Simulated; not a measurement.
# TaN: zone-centre modes as displacements

TaN, hexagonal, space group P6̄2m (No. 189), a = 5.148 Å and c = 2.876 Å. Drawn are two of the zone-centre modes. The arrows give direction and relative size of each atom's displacement. Modes computed with LDA by linear response (a plane-wave cutoff of 420 eV and 9 × 9 × 12 k-points), at the computed lattice constants.

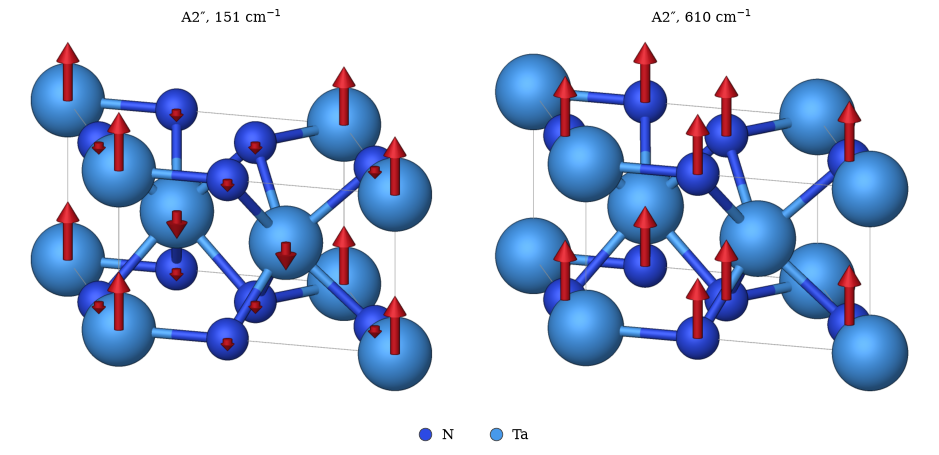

The A2″ mode at 151 cm⁻¹: Ta has 99 % of the kinetic energy. The A2″ mode at 610 cm⁻¹: N has 92 % of the kinetic energy.

The run (DFPT phonons, LDA, TaN, 6 atoms, k-mesh 9×9×12, cutoff 420 eV) took 2.3 min on 4 threads of Arm Neoverse V2, shared host.
